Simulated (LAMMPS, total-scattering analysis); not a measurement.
**Total scattering from 76TiO2-20Nd2O3-4Gd2O3 (mol %) at 300 K**

The model: classical molecular dynamics (LAMMPS) with the Morse and Coulomb pair potential with partial charges (Pedone, Malavasi, Menziani, Cormack and Segre, J. Phys. Chem. B 110, 11780 (2006)); 497 atoms; 497 atoms placed at random at 5.18 g/cm^3, melted at 3500 K for 8 ps, cooled at 100 K/ps. Composition: Ti 21.9, Nd 11.3, Gd 2.4, O 64.4 atom %. Production: 20 frames 0.4 ps apart at 300 K, zero pressure.

The totals are in Faber–Ziman form. Below 4 Å⁻¹ the partials are summed on the cell's own reciprocal vectors (from 0.31 Å⁻¹) and folded with a Gaussian of σ = 0.07 Å⁻¹; above it they are transforms of g(r) out to 10.0 Å, tapered over the last 40 %. X-rays take neutral-atom form factors; neutrons are left out, since Gd absorb resonantly. G(r) = 4πrρ₀[g(r) − 1] carries the resolution of a Lorch-windowed transform up to 18 Å⁻¹. The patterns are simulated, not measured. The potential has fixed partial charges and no three-body term, so angles and changes of cation coordination with composition are its weak points, and some glasses come out too dense.

Q: What density, peaks of S(Q) and neighbour shells come out?

Density 4.187 g/cm³, ρ₀ = 0.0617 Å⁻³. Mean square displacements over the run: Ti 0.11, Nd 0.13, Gd 0.11, O 0.18 Å²; the sample is rigid on the time of the run.

Maxima of S(Q), Q in Å⁻¹ (height): X-ray: 1.92 (2.07), 2.10 (2.02), 3.75 (1.69), 5.45 (1.13), 8.31 (1.05), 11.35 (1.04).

```
Q (Å⁻¹)  X-ray
   0.60  -0.50
   0.85  -0.41
   1.10  -0.41
   1.35  -0.35
   1.60   0.36
   1.85   1.76
   2.10   2.02
   2.35   0.77
   2.60   0.22
   2.85   0.48
   3.10   0.81
   3.35   1.31
   3.60   1.48
   3.85   1.57
   4.10   1.17
   4.35   0.82
   4.60   0.67
   4.85   0.82
   5.10   1.03
   5.35   1.12
   5.60   1.12
   5.85   1.08
   6.10   1.00
   6.35   0.91
   6.60   0.90
   6.85   0.96
   7.10   1.01
   7.35   1.03
   7.60   1.01
   7.85   1.00
   8.10   1.03
   8.35   1.05
   8.60   1.03
   8.85   1.01
   9.10   1.00
   9.35   0.98
   9.60   0.97
   9.85   0.95
  10.10   0.96
  10.35   0.98
  10.60   1.00
  10.85   1.02
  11.10   1.04
  11.35   1.04
  11.60   1.04
  11.85   1.02
  12.10   1.00
  12.35   0.98
  12.60   0.97
  12.85   0.96
  13.10   0.97
  13.35   0.99
  13.60   1.00
  13.85   1.01
```

Maxima of G(r), r in Å (Å⁻²): X-ray: 1.80 (-0.16), 2.36 (0.17), 3.77 (2.25), 6.76 (0.52).

```
 pair  first peak (Å)  g there  first minimum (Å)  g there                    neighbours  X-ray weight (f = Z)
 Ti–O            1.79     16.8               2.28     0.13    4.3 O per Ti, 1.5 Ti per O                  0.15
 Gd–O            2.30      6.3               2.98     0.23    5.4 O per Gd, 0.2 Gd per O                  0.05
 Nd–O            2.35      6.0               3.10     0.39    6.0 O per Nd, 1.0 Nd per O                  0.21
  O–O            2.81      2.8               4.26     0.60                          12.0                  0.08
Ti–Ti            3.51      4.0               3.86     0.53                           3.1                  0.07
Nd–Gd            3.53      3.1               5.02     0.33  0.8 Gd per Nd, 3.8 Nd per Gd                  0.06
Ti–Gd            3.68      3.1               4.38     0.54  0.6 Gd per Ti, 5.0 Ti per Gd                  0.04
Ti–Nd            3.69      3.6               4.42     0.55  3.0 Nd per Ti, 5.9 Ti per Nd                  0.20
Nd–Nd            3.97      2.7               5.02     0.29                           3.4                  0.14
```

Bonded neighbours (only these pairs count: cutoffs Ti–O 2.28 Å, Nd–O 3.1 Å, Gd–O 2.98 Å): Ti: 4 74 %, 5 23 %, 6 3.4 %; Nd: 4 3.1 %, 5 18 %, 6 57 %, 7 20 %, 8 1.8 %; Gd: 4 8.3 %, 5 40 %, 6 52 %; O: 2 38 %, 3 53 %, 4 9.3 %. For Nd–O g doesn't fall to zero at the cutoff, so those shares hang on where it is put. O–Ti–O peak at 106°, O–Nd–O peak at 80° and O–Gd–O peak at 86°. These counts come from 4 frames.

Anions around each cation, with the position of the first peak: Nd 6.0 (Nd–O 2.35 Å, to 3.10 Å), Gd 5.4 (Gd–O 2.30 Å, to 2.98 Å) and Ti 4.3 (Ti–O 1.79 Å, to 2.28 Å).

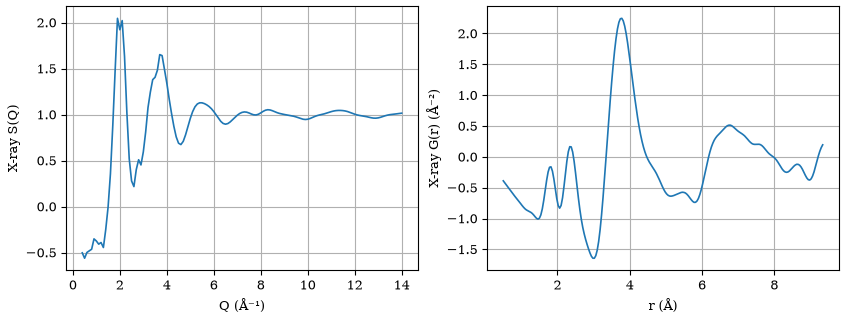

S(Q) and G(r).

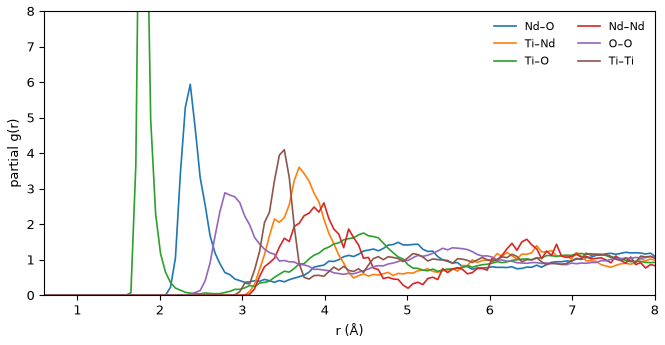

The partial pair functions with most weight.

Measured cost: 58 s on 1 thread of Arm Neoverse V2, shared host (LAMMPS, dynamics of 27615 steps in all, Nd56Gd12Ti109O320, 497 atoms).

[Logs are printed without paths, hosts, clocks, repeated set-up lines and the standing remarks that a program may print on its own settings, such as how far it seeks lower states.]
